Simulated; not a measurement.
Geometry relaxation, with input and output: AlGaN2 (part 1 of 3)

- system: AlGaN2 (slab, 20 atoms in the cell)
- method: DFT PBEsol, scalar-relativistic, plane waves, PAW, no spin polarisation

The structure derives from a Materials Project entry. It belongs to a series of runs on one base structure; here: (1 0 1) slab, atoms relaxed. Figures and captions count atoms from 1; the log counts them from 0 in places.

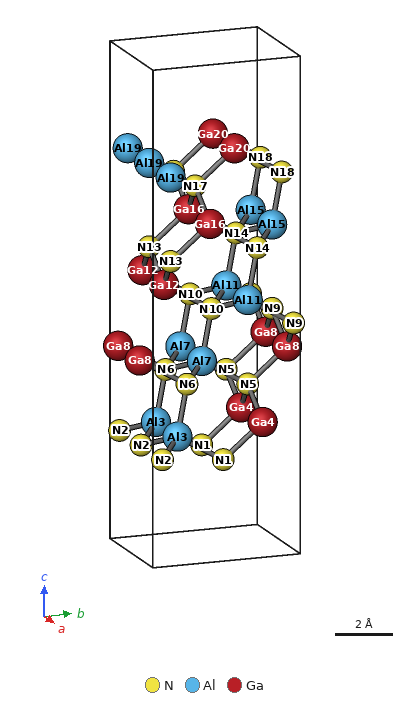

The structure as given in the input (ball-and-stick view of the 2 × 1 repeat of the cell, with the vacuum cut short, seen slightly off an axis; atoms are numbered from 1 in the order of the input). An atom can appear more than once, as a periodic image.

### The input
```yaml
crystal:
  lattice:
    - [3.1466768006, 0.0, 0.0]
    - [-1.5733384003, 5.7791995287, 0.0]
    - [0.0, 0.0, 25.9023915305]
  atoms:
    - { symbol: "N", position: [0.7561634817, 0.5123269634, 0.2895485535] }
    - { symbol: "N", position: [0.0303488791, 0.0606977582, 0.3036615558] }
    - { symbol: Al, position: [0.611356683, 0.2227133661, 0.3241002017] }
    - { symbol: Ga, position: [0.8807896848, 0.7615793696, 0.3393471501] }
    - { symbol: "N", position: [0.367336697, 0.7346733941, 0.3823246276] }
    - { symbol: "N", position: [0.6415220944, 0.2830441889, 0.3964376299] }
    - { symbol: Al, position: [0.2225298984, 0.4450597967, 0.4168762758] }
    - { symbol: Ga, position: [0.4919629001, 0.9839258003, 0.4321232242] }
    - { symbol: "N", position: [0.9785099124, 0.9570198247, 0.4751007017] }
    - { symbol: "N", position: [0.2526953098, 0.5053906196, 0.489213704] }
    - { symbol: Al, position: [0.8337031137, 0.6674062274, 0.5096523499] }
    - { symbol: Ga, position: [0.1031361155, 0.206272231, 0.5248992983] }
    - { symbol: "N", position: [0.5896831277, 0.1793662554, 0.5678767758] }
    - { symbol: "N", position: [0.8638685251, 0.7277370502, 0.5819897781] }
    - { symbol: Al, position: [0.444876329, 0.8897526581, 0.6024284241] }
    - { symbol: Ga, position: [0.7143093308, 0.4286186616, 0.6176753724] }
    - { symbol: "N", position: [0.200856343, 0.4017126861, 0.6606528499] }
    - { symbol: "N", position: [0.4750417404, 0.9500834809, 0.6747658522] }
    - { symbol: Al, position: [0.0560495444, 0.1120990887, 0.6952044982] }
    - { symbol: Ga, position: [0.3254825461, 0.6509650923, 0.7104514465] }
basis:
  ecutwfc: 420
kpoints:
  mp_grid: { grid: [9, 5, 1] }
hamiltonian:
  xc: pbesol
scf:
  occupations: { method: gaussian, width: 0.05 }
output:
  forces: true
  eigenvalues: true
  write_density: true
  write_potential: true
  elf: true
  volumetric_format: npy
relax:
  adjacent_minimum: "off"
  f_tol: 0.02
  max_steps: 60
efield:
  axis: 3
  dipole_correction: true
  ramp_width: 0.04
```

Machine: 2 threads of Arm Neoverse V2, 24 GiB of memory available, shared host.

Run as:
```bash
dft run input.yaml --threads 2 --pin off --max-ram 5120MiB --backend cpu --events-out ev --progress --plain --runs-dir out
```

### Log
```
Warning: crystal.symmetry: narrowed to the stabiliser of the k-point mesh — unitary ops 2 → 1; excluded 1 operation that carries a point of the 9×5×1 mesh (shift [0, 0, 0]) off the mesh (the run samples exactly the mesh kpoints.mp_grid names, as under crystal.symmetry.detect: false, and its converged state has the mesh's symmetry, not the crystal's; ε∞, the Born charges and the force constants of a linear response (`dielectric:` by the response, `phonons.method: dfpt`) are averaged over those of the crystal's operations that the state keeps within a tolerance, where `mesh_tensors`, `unaveraged_element` or `gamma_mean_max_change_ev_ang2` stands beside them; a row that `dielectric.field_direction` solves alone is averaged likewise, with nothing beside; a Γ-centred mesh of equal divisions is mapped onto itself by every operation and keeps the whole group, as does a half-shifted one under kpoints.further_shifts: images)
Engine: dft, aarch64-unknown-linux-gnu
Pseudopotentials: kind: paw
Pseudopotential: N, paw, valence charge 5, recommended cutoff 420 eV (normal), N.paw
Pseudopotential: Al, paw, valence charge 3, recommended cutoff 420 eV (normal), Al.paw
Pseudopotential: Ga, paw, valence charge 13, recommended cutoff 420 eV (normal), Ga.paw
Functional definition: PBEsol
  exchange = pbesol_x
  correlation = pbesol_c
Crystal: 20 atoms, lattice volume = 471.042 Å³
Basis set: ecut = 420 eV, 9169 PW (Γ), exchange–correlation on 48×90×360 points (8 copies of the dense FFT grid, shifted against one another)
Bands: 85, of which v1, the nominal top of the filled ones, is band 65 counted from 1 (64 counted from 0)
Symmetry: 1 space group operations
k-points: 23 of 45 (time reversal used)
Non-local potential: N, projectors of the file, l = 0: 2, l = 1: 2, l = 2: 1
Non-local potential: Al, projectors of the file, l = 0: 2, l = 1: 2, l = 2: 1
Non-local potential: Ga, projectors of the file, l = 0: 2, l = 1: 2, l = 2: 3, l = 3: 1
PAW form: soft (Blöchl's): semilocal exchange-correlation on the pseudo side does not see the compensation charge
PAW frozen core: N, regenerated for the run's functional, and the local potential with it (the file was generated under x = pbe(κ = 0.804, μ = 0.2195149727645171), c = pbe(β = 0.06672455060314922))
PAW frozen core: Al, regenerated for the run's functional, and the local potential with it (the file was generated under x = pbe(κ = 0.804, μ = 0.2195149727645171), c = pbe(β = 0.06672455060314922))
PAW frozen core: Ga, regenerated for the run's functional, and the local potential with it (the file was generated under x = pbe(κ = 0.804, μ = 0.2195149727645171), c = pbe(β = 0.06672455060314922))
PAW one-centre angular grid: N, 110 points (default); XC on 64 Gauss nodes
PAW one-centre angular grid: Al, 110 points (default); XC on 64 Gauss nodes
PAW one-centre angular grid: Ga, 590 points (default); XC on 64 Gauss nodes
Initial density: superposition of atomic densities (neutral atoms: chi_scale 0, normalization atom), corrected by the library's trained network
Initial wavefunctions: pseudopotential atomic-orbital guess
Functional: x = pbesol(κ = 0.804, μ = 0.12345679012345678), c = pbesol(β = 0.046)
SCF iter   1: F=—  HF=-25134.003239 eV  |F-HF|=—  |Δ(HF+E_count)|=         —  Δρ=1.12e-2  dr2=1.04e1  ethr=1.77e-3  p=0.328 e·Å  D=1.26e-1 V/Å  ΔV_dip=-3.27 eV  dr2_dipole=7.90e0  V_vac-E_F(+/−)=4.65/7.91 eV  ⟨swp⟩=7.4  Hψ=9096  notcnv=0  defer=232
efield: sawtooth ramp at fractional position 0.9800 (placed from the atoms, in the widest stretch of the axis that holds none; the zero of the levels goes with the place), width 0.0400; the density the first Hamiltonian is built on has a dipole p = 0.328 e·Å; the dipole correction subtracts the counter field D = 1.26e-1 V/Å, which shifts the + side's vacuum level by -3.27 eV against the − side's; the planar-averaged density in the ramp window peaks in size at 4.7e-5 e/Å³
preconditioner: auto → LDOS  [metal: Δε(μ)=0.006 eV  Ē_g=14.418 eV  σ=0.050 eV  W_gap=0.07  n_scr=82 (ndim 8)  ℏωp=19.5 eV  f_vac=0.472  D(μ)=11.18/eV (n_scr^D=50)  β→1.0]
SCF iter   2: F=—  HF=-25167.267864 eV  |F-HF|=—  |Δ(HF+E_count)|=    3.33e1  Δρ=1.11e-1  dr2=1.96e3  ethr=1.77e-3  p=1.209 e·Å  D=4.64e-1 V/Å  ΔV_dip=-12.03 eV  dr2_dipole=1.93e3  V_vac-E_F(+/−)=-2.10/9.92 eV  ⟨swp⟩=8.7  Hψ=5750  notcnv=0  defer=258  recentre
SCF iter   3: F=—  HF=-25133.877594 eV  |F-HF|=—  |Δ(HF+E_count)|=    3.34e1  Δρ=7.82e-3  dr2=5.17e0  ethr=1.77e-3  p=0.346 e·Å  D=1.33e-1 V/Å  ΔV_dip=-3.44 eV  dr2_dipole=3.93e0  V_vac-E_F(+/−)=4.51/7.94 eV  ⟨swp⟩=5.1  Hψ=4507  notcnv=0  defer=283
SCF iter   4: F=—  HF=-25133.808889 eV  |F-HF|=—  |Δ(HF+E_count)|=   6.87e-2  Δρ=1.06e-2  dr2=2.96e0  ethr=1.77e-3  p=0.377 e·Å  D=1.45e-1 V/Å  ΔV_dip=-3.75 eV  dr2_dipole=2.12e0  V_vac-E_F(+/−)=4.27/8.02 eV  ⟨swp⟩=2.1  Hψ=2299  notcnv=0  defer=289
SCF iter   5: F=—  HF=-25133.772157 eV  |F-HF|=—  |Δ(HF+E_count)|=   3.67e-2  Δρ=6.90e-3  dr2=8.78e-1  ethr=1.77e-3  p=0.413 e·Å  D=1.59e-1 V/Å  ΔV_dip=-4.11 eV  dr2_dipole=6.12e-1  V_vac-E_F(+/−)=3.90/8.01 eV  ⟨swp⟩=1.3  Hψ=1783  notcnv=0  defer=287
SCF iter   6: F=—  HF=-25133.746249 eV  |F-HF|=—  |Δ(HF+E_count)|=   2.59e-2  Δρ=3.95e-3  dr2=1.16e-1  ethr=6.75e-4  p=0.411 e·Å  D=1.58e-1 V/Å  ΔV_dip=-4.09 eV  dr2_dipole=7.99e-3  V_vac-E_F(+/−)=3.94/8.02 eV  ⟨swp⟩=2.0  Hψ=2294  notcnv=0  defer=293
SCF iter   7: F=—  HF=-25133.739746 eV  |F-HF|=—  |Δ(HF+E_count)|=   6.50e-3  Δρ=2.31e-3  dr2=1.44e-1  ethr=8.90e-5  p=0.371 e·Å  D=1.42e-1 V/Å  ΔV_dip=-3.69 eV  dr2_dipole=6.40e-2  V_vac-E_F(+/−)=4.34/8.03 eV  ⟨swp⟩=2.1  Hψ=3099  notcnv=0  defer=295
SCF iter   8: F=—  HF=-25133.736177 eV  |F-HF|=—  |Δ(HF+E_count)|=   3.57e-3  Δρ=2.53e-3  dr2=6.04e-2  ethr=8.90e-5  p=0.337 e·Å  D=1.30e-1 V/Å  ΔV_dip=-3.36 eV  dr2_dipole=1.74e-2  V_vac-E_F(+/−)=4.72/8.08 eV  ⟨swp⟩=2.1  Hψ=1943  notcnv=0  defer=295
SCF iter   9: F=—  HF=-25133.737299 eV  |F-HF|=—  |Δ(HF+E_count)|=   1.12e-3  Δρ=2.44e-3  dr2=1.08e-1  ethr=4.65e-5  p=0.321 e·Å  D=1.23e-1 V/Å  ΔV_dip=-3.19 eV  dr2_dipole=4.81e-2  V_vac-E_F(+/−)=4.92/8.12 eV  ⟨swp⟩=1.4  Hψ=2133  notcnv=0  defer=295
SCF iter  10: F=—  HF=-25133.736225 eV  |F-HF|=—  |Δ(HF+E_count)|=   1.07e-3  Δρ=1.52e-3  dr2=1.94e-2  ethr=4.65e-5  p=0.348 e·Å  D=1.34e-1 V/Å  ΔV_dip=-3.46 eV  dr2_dipole=9.99e-4  V_vac-E_F(+/−)=4.65/8.11 eV  ⟨swp⟩=1.9  Hψ=1848  notcnv=0  defer=295
SCF iter  11: F=—  HF=-25133.735424 eV  |F-HF|=—  |Δ(HF+E_count)|=   8.01e-4  Δρ=6.05e-4  dr2=5.48e-3  ethr=1.49e-5  p=0.355 e·Å  D=1.36e-1 V/Å  ΔV_dip=-3.54 eV  dr2_dipole=4.63e-5  V_vac-E_F(+/−)=4.59/8.13 eV  ⟨swp⟩=2.0  Hψ=1828  notcnv=0  defer=295
SCF iter  12: F=—  HF=-25133.735396 eV  |F-HF|=—  |Δ(HF+E_count)|=   2.80e-5  Δρ=4.12e-4  dr2=2.56e-3  ethr=4.22e-6  p=0.359 e·Å  D=1.38e-1 V/Å  ΔV_dip=-3.57 eV  dr2_dipole=2.61e-4  V_vac-E_F(+/−)=4.55/8.12 eV  ⟨swp⟩=2.0  Hψ=2193  notcnv=0  defer=295
SCF iter  13: F=—  HF=-25133.735365 eV  |F-HF|=—  |Δ(HF+E_count)|=   3.12e-5  Δρ=2.94e-4  dr2=1.18e-3  ethr=1.97e-6  p=0.359 e·Å  D=1.38e-1 V/Å  ΔV_dip=-3.58 eV  dr2_dipole=9.65e-5  V_vac-E_F(+/−)=4.53/8.10 eV  ⟨swp⟩=1.4  Hψ=1741  notcnv=0  defer=295
SCF iter  14: F=—  HF=-25133.735340 eV  |F-HF|=—  |Δ(HF+E_count)|=   2.45e-5  Δρ=2.39e-4  dr2=7.16e-4  ethr=9.05e-7  p=0.358 e·Å  D=1.38e-1 V/Å  ΔV_dip=-3.57 eV  dr2_dipole=9.26e-5  V_vac-E_F(+/−)=4.52/8.09 eV  ⟨swp⟩=2.0  Hψ=1908  notcnv=0  defer=295
SCF iter  15: F=—  HF=-25133.735309 eV  |F-HF|=—  |Δ(HF+E_count)|=   3.10e-5  Δρ=9.69e-5  dr2=1.32e-4  ethr=5.51e-7  p=0.358 e·Å  D=1.37e-1 V/Å  ΔV_dip=-3.56 eV  dr2_dipole=5.76e-5  V_vac-E_F(+/−)=4.51/8.08 eV  ⟨swp⟩=1.7  Hψ=1968  notcnv=0  defer=295
SCF iter  16: F=—  HF=-25133.735337 eV  |F-HF|=—  |Δ(HF+E_count)|=   2.80e-5  Δρ=7.33e-5  dr2=5.44e-5  ethr=1.02e-7  p=0.358 e·Å  D=1.37e-1 V/Å  ΔV_dip=-3.56 eV  dr2_dipole=3.02e-5  V_vac-E_F(+/−)=4.52/8.08 eV  ⟨swp⟩=2.1  Hψ=2119  notcnv=0  defer=295
iter 17 did not close the SCF: its close was put off until two iterations running show no level that it waits for move by more than its bar (scf_convergence_deferred on its scf_iter line)
SCF iter  17: F=-25133.735340 eV  HF=-25133.735344 eV  |F-HF|=4.07e-6  |Δ(HF+E_count)|=   6.90e-6  Δρ=3.32e-5  dr2=8.26e-6  ethr=7.69e-9  p=0.357 e·Å  D=1.37e-1 V/Å  ΔV_dip=-3.56 eV  dr2_dipole=1.42e-6  V_vac-E_F(+/−)=4.52/8.08 eV  ⟨swp⟩=29.1  Hψ=24101  notcnv=0
iter 18 did not close the SCF: its close was put off until two iterations running show no level that it waits for move by more than its bar (scf_convergence_deferred on its scf_iter line)
SCF iter  18: F=-25133.735344 eV  HF=-25133.735346 eV  |F-HF|=2.13e-6  |Δ(HF+E_count)|=   2.20e-6  Δρ=1.78e-5  dr2=3.23e-6  ethr=6.35e-9  p=0.357 e·Å  D=1.37e-1 V/Å  ΔV_dip=-3.56 eV  dr2_dipole=9.56e-7  V_vac-E_F(+/−)=4.52/8.08 eV  ⟨swp⟩=15.3  Hψ=18523  notcnv=0
SCF iter  19: F=-25133.735347 eV  HF=-25133.735347 eV  |F-HF|=4.27e-7  |Δ(HF+E_count)|=   5.04e-7  Δρ=1.01e-5  dr2=6.76e-7  ethr=2.48e-9  p=0.357 e·Å  D=1.37e-1 V/Å  ΔV_dip=-3.56 eV  dr2_dipole=4.34e-10  V_vac-E_F(+/−)=4.52/8.08 eV  ⟨swp⟩=13.1  Hψ=17786  notcnv=0
SCF 1 converged in 19 iterations: F = -25133.735347 eV  dr2 = 6.76e-7
  greatest PAW one-centre occupation: 0.995 electrons in one spin orbital (limit 2), on the Ga atom at site 3 (counted from 0), in its partial waves of l = 2
relax step   1: F+E_penalty+E_count = -25133.73534710 eV  Δ(F+E_penalty+E_count) = +0.000e0 eV  max|allowed force component| = 1.985e0 eV/Å  Δτ_max = 0.0000 Å  (19 SCF iters, dr2 threshold 1.00e-5 eV, accepted)
Initial density: handed on by an earlier stage of this run
Initial wavefunctions: those handed on with the density
iter 1 solved again at ethr=6.87e-4 eV; its pass at ethr=3.10e-3 eV (dr2=8.93e-1 eV) is discarded
SCF iter   1: F=—  HF=-25134.488065 eV  |F-HF|=—  |Δ(HF+E_count)|=         —  Δρ=9.32e-3  dr2=9.03e-1  ethr=6.87e-4  p=0.357 e·Å  D=1.37e-1 V/Å  ΔV_dip=-3.56 eV  dr2_dipole=4.03e-1  V_vac-E_F(+/−)=4.58/8.13 eV  ⟨swp⟩=1.2  Hψ=7264  notcnv=0  defer=283
efield: sawtooth ramp at fractional position 0.9800 (handed on by an earlier solve), width 0.0400; the density the first Hamiltonian is built on has a dipole p = 0.357 e·Å; the dipole correction subtracts the counter field D = 1.37e-1 V/Å, which shifts the + side's vacuum level by -3.56 eV against the − side's; the planar-averaged density in the ramp window peaks in size at 7.1e-6 e/Å³
preconditioner: auto → LDOS  [metal: Δε(μ)=0.003 eV  Ē_g=14.357 eV  σ=0.050 eV  W_gap=0.04  n_scr=82 (ndim 8)  ℏωp=19.5 eV  f_vac=0.474  D(μ)=14.49/eV (n_scr^D=102)  β→1.0]
SCF iter   2: F=—  HF=-25135.347597 eV  |F-HF|=—  |Δ(HF+E_count)|=   8.60e-1  Δρ=3.37e-2  dr2=8.36e1  ethr=6.87e-4  p=0.484 e·Å  D=1.86e-1 V/Å  ΔV_dip=-4.81 eV  dr2_dipole=6.56e1  V_vac-E_F(+/−)=3.30/8.11 eV  ⟨swp⟩=3.8  Hψ=4647  notcnv=0  defer=322  recentre
SCF iter   3: F=—  HF=-25134.435747 eV  |F-HF|=—  |Δ(HF+E_count)|=   9.12e-1  Δρ=6.95e-3  dr2=7.08e-1  ethr=6.87e-4  p=0.357 e·Å  D=1.37e-1 V/Å  ΔV_dip=-3.55 eV  dr2_dipole=3.83e-1  V_vac-E_F(+/−)=4.54/8.09 eV  ⟨swp⟩=3.6  Hψ=3587  notcnv=0  defer=293
SCF iter   4: F=—  HF=-25134.378292 eV  |F-HF|=—  |Δ(HF+E_count)|=   5.75e-2  Δρ=2.86e-3  dr2=4.55e-1  ethr=5.45e-4  p=0.359 e·Å  D=1.38e-1 V/Å  ΔV_dip=-3.57 eV  dr2_dipole=3.28e-1  V_vac-E_F(+/−)=4.42/7.99 eV  ⟨swp⟩=2.1  Hψ=2075  notcnv=0  defer=292
SCF iter   5: F=—  HF=-25134.364619 eV  |F-HF|=—  |Δ(HF+E_count)|=   1.37e-2  Δρ=2.23e-3  dr2=3.82e-1  ethr=3.50e-4  p=0.366 e·Å  D=1.41e-1 V/Å  ΔV_dip=-3.64 eV  dr2_dipole=2.84e-1  V_vac-E_F(+/−)=4.30/7.95 eV  ⟨swp⟩=1.4  Hψ=1685  notcnv=0  defer=293
SCF iter   6: F=—  HF=-25134.355979 eV  |F-HF|=—  |Δ(HF+E_count)|=   8.64e-3  Δρ=1.22e-3  dr2=1.05e-1  ethr=2.94e-4  p=0.372 e·Å  D=1.43e-1 V/Å  ΔV_dip=-3.71 eV  dr2_dipole=7.65e-2  V_vac-E_F(+/−)=4.22/7.92 eV  ⟨swp⟩=1.8  Hψ=1815  notcnv=0  defer=293
SCF iter   7: F=—  HF=-25134.351507 eV  |F-HF|=—  |Δ(HF+E_count)|=   4.47e-3  Δρ=1.12e-3  dr2=1.14e-2  ethr=8.10e-5  p=0.378 e·Å  D=1.45e-1 V/Å  ΔV_dip=-3.76 eV  dr2_dipole=3.34e-3  V_vac-E_F(+/−)=4.14/7.90 eV  ⟨swp⟩=2.1  Hψ=3014  notcnv=0  defer=293
SCF iter   8: F=—  HF=-25134.351237 eV  |F-HF|=—  |Δ(HF+E_count)|=   2.70e-4  Δρ=8.99e-4  dr2=1.75e-2  ethr=8.74e-6  p=0.371 e·Å  D=1.42e-1 V/Å  ΔV_dip=-3.69 eV  dr2_dipole=1.22e-2  V_vac-E_F(+/−)=4.16/7.85 eV  ⟨swp⟩=2.0  Hψ=2611  notcnv=0  defer=293
SCF iter   9: F=—  HF=-25134.351136 eV  |F-HF|=—  |Δ(HF+E_count)|=   1.01e-4  Δρ=5.66e-4  dr2=7.56e-3  ethr=8.74e-6  p=0.370 e·Å  D=1.42e-1 V/Å  ΔV_dip=-3.68 eV  dr2_dipole=5.11e-3  V_vac-E_F(+/−)=4.17/7.85 eV  ⟨swp⟩=1.1  Hψ=1738  notcnv=0  defer=292
SCF iter  10: F=—  HF=-25134.351051 eV  |F-HF|=—  |Δ(HF+E_count)|=   8.56e-5  Δρ=3.63e-4  dr2=2.21e-3  ethr=5.82e-6  p=0.369 e·Å  D=1.42e-1 V/Å  ΔV_dip=-3.68 eV  dr2_dipole=1.33e-3  V_vac-E_F(+/−)=4.17/7.85 eV  ⟨swp⟩=1.1  Hψ=1728  notcnv=0  defer=290
SCF iter  11: F=—  HF=-25134.351163 eV  |F-HF|=—  |Δ(HF+E_count)|=   1.13e-4  Δρ=1.38e-4  dr2=7.75e-5  ethr=7.69e-8  p=0.368 e·Å  D=1.41e-1 V/Å  ΔV_dip=-3.66 eV  dr2_dipole=5.33e-9  V_vac-E_F(+/−)=4.18/7.85 eV  ⟨swp⟩=28.1  Hψ=27066  notcnv=0
SCF iter  12: F=—  HF=-25134.351198 eV  |F-HF|=—  |Δ(HF+E_count)|=   3.49e-5  Δρ=7.27e-5  dr2=1.18e-4  ethr=5.96e-8  p=0.368 e·Å  D=1.41e-1 V/Å  ΔV_dip=-3.66 eV  dr2_dipole=7.75e-5  V_vac-E_F(+/−)=4.18/7.85 eV  ⟨swp⟩=20.5  Hψ=23536  notcnv=0  recentre
SCF iter  13: F=-25134.351120 eV  HF=-25134.351191 eV  |F-HF|=7.00e-5  |Δ(HF+E_count)|=   7.65e-6  Δρ=3.83e-5  dr2=4.89e-5  ethr=5.96e-8  p=0.368 e·Å  D=1.42e-1 V/Å  ΔV_dip=-3.67 eV  dr2_dipole=3.18e-5  V_vac-E_F(+/−)=4.18/7.85 eV  ⟨swp⟩=15.2  Hψ=20892  notcnv=0
SCF 2 converged in 13 iterations: F = -25134.351120 eV  dr2 = 4.89e-5
[... from here on the iterations of each SCF are left out, up to the last one ...]
```

The PBEsol relaxation behind this (20 atoms in its input) took 10 min of wall time on 2 threads of Arm Neoverse V2. The machine was shared with other jobs. The program was a development build.
